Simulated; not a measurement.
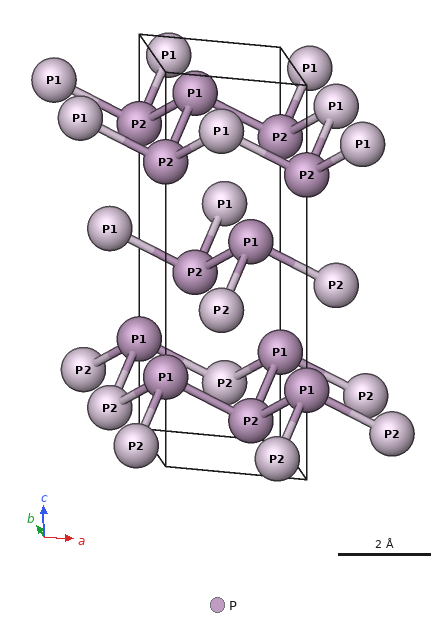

Fig. 1: The structure as given in the input (ball-and-stick view of the cell 3 times as large as that of the calculation, set on its symmetry axes, seen slightly off an axis; neighbours outside the cell are drawn fainter; atoms are numbered from 1 in the order of the input). An atom can appear more than once, as a periodic image.

**P: a changed input and its effect**

System: P (2 atoms in the cell).
Method of run 1: DFT PBEsol, scalar-relativistic, plane waves, PAW, no spin polarisation.

The structure derives from a Materials Project entry. Text and figures count atoms from 1; the logs count them from 0 in places.

**The input, run 1**
```yaml
crystal:
  lattice:
    - [1.6394389191, 0.9465305013, 2.9731960115]
    - [-1.6394389191, 0.9465305013, 2.9731960115]
    - [0.0, -1.8930610025, 2.9731960115]
  atoms:
    - { symbol: P, position: [0.22708025, 0.22708025, 0.22708025] }
    - { symbol: P, position: [0.77291975, 0.77291975, 0.77291975] }
basis:
  ecutwfc: 420
kpoints:
  mp_grid: { grid: [18, 18, 18] }
hamiltonian:
  xc: pbesol
scf:
  occupations: { method: gaussian, width: 0.15 }
output:
  forces: true
  stress: true
  eigenvalues: true
```

Command:
```bash
dft run input.yaml --threads 1 --pin off --max-ram 2560MiB --backend cpu --events-out ev --progress --plain --runs-dir out
```

Hardware: 1 thread of Intel Xeon @ 2.50GHz (Skylake/Cascade Lake), 189 GiB of memory available, shared host.

**Output, shortened to warnings, some set-up lines, iterations and results (run 1)**
```
Basis set: ecut = 420 eV, 549 PW (Γ), exchange–correlation on 48×48×48 points (8 copies of the dense FFT grid, shifted against one another)
Symmetry: 12 space group operations
k-points: 580 of 5832
Initial density: superposition of atomic densities (neutral atoms: chi_scale 0, normalization atom), corrected by the library's trained network
[...]
SCF iter   1: F=—  HF=-1479.936910 eV  |F-HF|=—  |Δ(HF+E_count)|=         —  Δρ=2.50e-3  dr2=1.22e-3  ethr=1.77e-3  ⟨swp⟩=6.0  Hψ=44267  notcnv=0
SCF iter   2: F=—  HF=-1479.937098 eV  |F-HF|=—  |Δ(HF+E_count)|=   1.88e-4  Δρ=1.47e-3  dr2=3.99e-4  ethr=1.22e-5  ⟨swp⟩=2.1  Hψ=11956  notcnv=0
SCF iter   3: F=—  HF=-1479.937224 eV  |F-HF|=—  |Δ(HF+E_count)|=   1.26e-4  Δρ=4.32e-4  dr2=7.61e-5  ethr=3.99e-6  ⟨swp⟩=2.0  Hψ=8106  notcnv=0
SCF iter   4: F=—  HF=-1479.937197 eV  |F-HF|=—  |Δ(HF+E_count)|=   2.68e-5  Δρ=1.49e-4  dr2=7.35e-6  ethr=7.61e-7  ⟨swp⟩=2.1  Hψ=7395  notcnv=0
SCF iter   5: F=—  HF=-1479.937194 eV  |F-HF|=—  |Δ(HF+E_count)|=   2.98e-6  Δρ=1.88e-5  dr2=1.07e-7  ethr=7.35e-8  ⟨swp⟩=2.2  Hψ=7553  notcnv=0
SCF iter   6: F=-1479.937194 eV  HF=-1479.937194 eV  |F-HF|=8.92e-9  |Δ(HF+E_count)|=   9.66e-9  Δρ=7.03e-6  dr2=1.40e-8  ethr=1.00e-9  ⟨swp⟩=6.4  Hψ=27711  notcnv=0
SCF 1 converged in 6 iterations: F = -1479.937194 eV  dr2 = 1.40e-8
SCF converged after 6 iterations
Free energy (F): -1479.937194 eV
Harris-Foulkes:  -1479.937194 eV  (|F-HF|=8.92e-9)
Internal energy: -1479.932216 eV  (E = F + TS)
E sigma→0 (E₀):  -1479.934705 eV
Entropy (-TS):   -0.004978 eV (-2.489 meV/atom)
Fermi energy:    12.364627 eV
--- Per-component energies (eV) ---
  E_band       = 46.156614
  E_kinetic    = 148.291746
  E_local      = -56.004648  (includes V_loc(G=0)·N_el)
  E_nonlocal   = 68.206949
  E_hartree    = 13.495806
  E_xc         = -125.484522
  E_vxc        = -125.964271  (∫ρ·V_xc dr)
  E_paw        = -1108.335952  (= ΣΔE_a)
  E_vpaw       = -15.364462  (= ΣTr[D̂ρ^β])
  E_aug_tail   = 0.000007  (compensation charges beyond the density's cutoff)
  E_ewald      = -420.193793
  E_core_change = 0.092192  (= ΣΔE_core)
  E_smearing   = -0.004978  (= −TS)
  E_closure    = 0.000000  (closes the sum)
  Σ components = -1479.937194   (vs F -1479.937194, Δ=0.00e0)
--- Forces (eV/Å), atoms counted from 1 ---
  atom   1  P      0.00000000     0.00000000     1.37492816
  atom   2  P     -0.00000000    -0.00000000    -1.37492816
  max |Σ_I F_I| component: 2.22e-16 eV/Å
--- Stress (GPa, compression-positive) ---
       19.647016      -0.000000      -0.000000
       -0.000000      19.647016      -0.000000
       -0.000000      -0.000000       9.888972
  P = ⅓ Tr σ = 16.3943 GPa (163.943 kbar)
```

The input of run 2 differs as follows (lines with − go, lines with + come):
```diff
-    - [1.6394389191, 0.9465305013, 2.9731960115]
-    - [-1.6394389191, 0.9465305013, 2.9731960115]
-    - [0.0, -1.8930610025, 2.9731960115]
+    - [1.7688683075, 1.0212565935, 2.9731960115]
+    - [-1.7688683075, 1.0212565935, 2.9731960115]
+    - [0.0, -2.0425131869, 2.9731960115]
```

Predict how the results change.

With the same functional and potentials, run 2 lies 80.4 meV per atom lower. The pressure goes from 16.39 to −3.31 GPa. The largest force goes from 1.375 to 0.508 eV/Å. The volume per atom goes from 13.84 to 16.11 Å³. The number of SCF iterations is the same. The plane waves at Γ go from 549 to 621.

**Output, shortened to warnings, some set-up lines, iterations and results (run 2)**
```
Basis set: ecut = 420 eV, 621 PW (Γ), exchange–correlation on 50×50×50 points (8 copies of the dense FFT grid, shifted against one another)
Symmetry: 12 space group operations
k-points: 580 of 5832
Initial density: superposition of atomic densities (neutral atoms: chi_scale 0, normalization atom), corrected by the library's trained network
[...]
SCF iter   1: F=—  HF=-1480.098754 eV  |F-HF|=—  |Δ(HF+E_count)|=         —  Δρ=2.17e-3  dr2=1.82e-3  ethr=1.77e-3  ⟨swp⟩=6.1  Hψ=44434  notcnv=0
SCF iter   2: F=—  HF=-1480.098142 eV  |F-HF|=—  |Δ(HF+E_count)|=   6.12e-4  Δρ=1.08e-3  dr2=4.22e-4  ethr=1.82e-5  ⟨swp⟩=2.0  Hψ=12155  notcnv=0
SCF iter   3: F=—  HF=-1480.098080 eV  |F-HF|=—  |Δ(HF+E_count)|=   6.26e-5  Δρ=2.31e-4  dr2=2.64e-5  ethr=4.22e-6  ⟨swp⟩=2.1  Hψ=7928  notcnv=0
SCF iter   4: F=—  HF=-1480.098072 eV  |F-HF|=—  |Δ(HF+E_count)|=   7.56e-6  Δρ=4.66e-5  dr2=8.35e-7  ethr=2.64e-7  ⟨swp⟩=2.4  Hψ=7898  notcnv=0
SCF iter   5: F=-1480.098072 eV  HF=-1480.098072 eV  |F-HF|=1.02e-8  |Δ(HF+E_count)|=   4.90e-7  Δρ=6.83e-6  dr2=1.68e-8  ethr=8.35e-9  ⟨swp⟩=2.4  Hψ=7929  notcnv=0
SCF iter   6: F=-1480.098072 eV  HF=-1480.098072 eV  |F-HF|=8.61e-10  |Δ(HF+E_count)|=   4.41e-9  Δρ=1.97e-6  dr2=1.33e-9  ethr=1.68e-10  ⟨swp⟩=4.9  Hψ=30575  notcnv=0
SCF 1 converged in 6 iterations: F = -1480.098072 eV  dr2 = 1.33e-9
SCF converged after 6 iterations
Free energy (F): -1480.098072 eV
Harris-Foulkes:  -1480.098072 eV  (|F-HF|=8.61e-10)
Internal energy: -1480.094696 eV  (E = F + TS)
E sigma→0 (E₀):  -1480.096384 eV
Entropy (-TS):   -0.003375 eV (-1.688 meV/atom)
Fermi energy:    9.909123 eV
--- Per-component energies (eV) ---
  E_band       = 29.367983
  E_kinetic    = 140.235936
  E_local      = -72.958149  (includes V_loc(G=0)·N_el)
  E_nonlocal   = 67.523334
  E_hartree    = 15.771793
  E_xc         = -122.269883
  E_vxc        = -121.822244  (∫ρ·V_xc dr)
  E_paw        = -1108.057068  (= ΣΔE_a)
  E_vpaw       = -15.154391  (= ΣTr[D̂ρ^β])
  E_aug_tail   = 0.000007  (compensation charges beyond the density's cutoff)
  E_ewald      = -400.432859
  E_core_change = 0.092192  (= ΣΔE_core)
  E_smearing   = -0.003375  (= −TS)
  E_closure    = -0.000000  (closes the sum)
  Σ components = -1480.098072   (vs F -1480.098072, Δ=0.00e0)
--- Forces (eV/Å), atoms counted from 1 ---
  atom   1  P      0.00000000     0.00000000     0.50782249
  atom   2  P     -0.00000000    -0.00000000    -0.50782249
  max |Σ_I F_I| component: 1.11e-16 eV/Å
--- Stress (GPa, compression-positive) ---
       -5.100938      -0.000000      -0.000000
       -0.000000      -5.100938       0.000000
       -0.000000       0.000000       0.260433
  P = ⅓ Tr σ = -3.3138 GPa (-33.138 kbar)
```

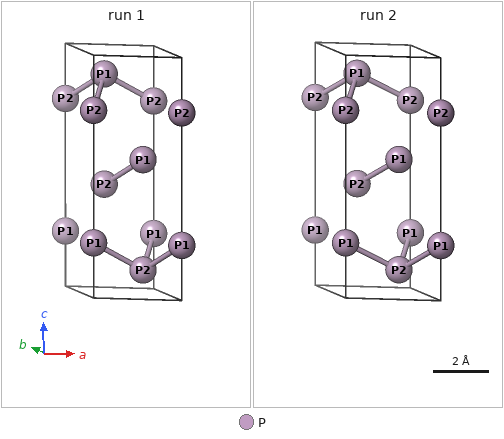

Fig. 2: The two input geometries at one scale (ball-and-stick view of the cell 3 times as large as that of the calculation, set on its symmetry axes, seen slightly off an axis). The atoms keep their places relative to the cell (all moves are under 0.005 Å). The drawn cell changes as follows: a = b 3.279 → 3.538 Å (+7.9 %), c stays at 8.920 Å; the volume changes by +16.4 %. Among the contacts that change: P1–P2 2.178 → 2.309 Å.

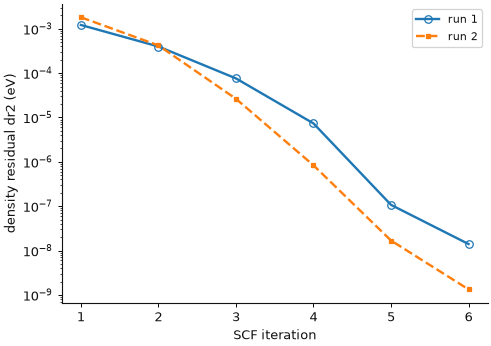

Fig. 3: Convergence of the two runs: density residual dr2 against the SCF iteration. Run 1 takes 6 iterations in all, and run 2 takes 6.

**The two runs side by side**

| quantity | run 1 | run 2 |
| --- | --- | --- |
| outcome | converged | converged |
| free energy per atom (eV) | −739.9686 | −740.0490 |
| energy per atom, smearing taken to zero (eV) | −739.9674 | −740.0482 |
| gap on the mesh (eV) | 0.00 | 0.00 |
| pressure (GPa) | 16.39 | −3.31 |
| volume per atom (Å³) | 13.84 | 16.11 |
| largest force (eV/Å) | 1.375 | 0.508 |
| SCF iterations | 6 | 6 |
| irreducible k-points | 580 | 580 |
| plane waves at Γ | 549 | 621 |
| wall time (shared host) | 18 s | 20 s |

For run 1: The cell is under a pressure of 16.4 GPa at this level, so it is not at its equilibrium volume.
